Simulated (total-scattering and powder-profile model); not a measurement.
# Thermal motion in the pair distribution function of BiSI

BiSI (space group Pnma, No. 62), with a = 8.460 Å, b = 4.140 Å and c = 10.150 Å. G(r) was computed for X-rays from the same positions with three strengths of thermal motion, and cut at Q = 22 Å⁻¹, which leaves small ripples.

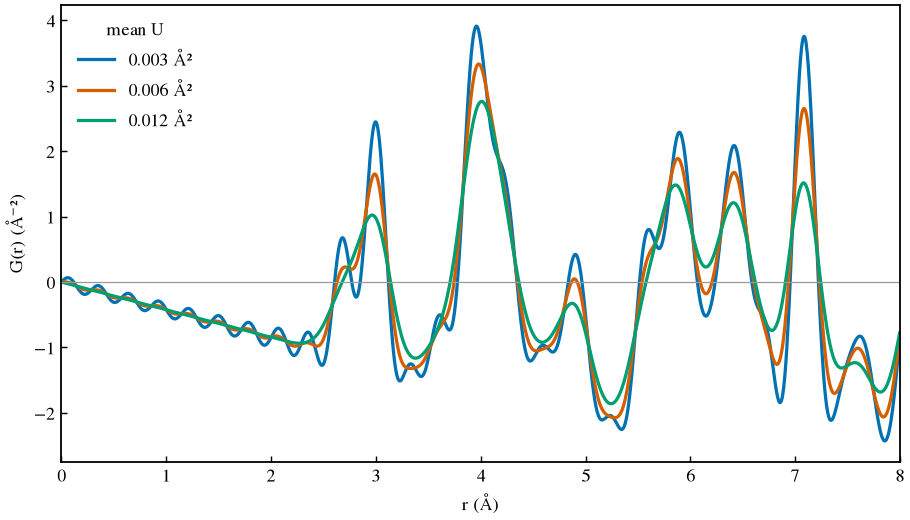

The highest peak shown, at 3.96 Å, sinks from 3.9 to 2.8 Å⁻² as the mean square displacement of the atoms (along one direction) goes from 0.003 to 0.012 Å². A pair's distance spreads by the displacements of both atoms, so its peak has the variance Uᵢ + Uⱼ; the number of pairs, and with it the area, stays. In this model the atoms move independently. Real neighbours move partly together, which keeps the first peaks sharper.
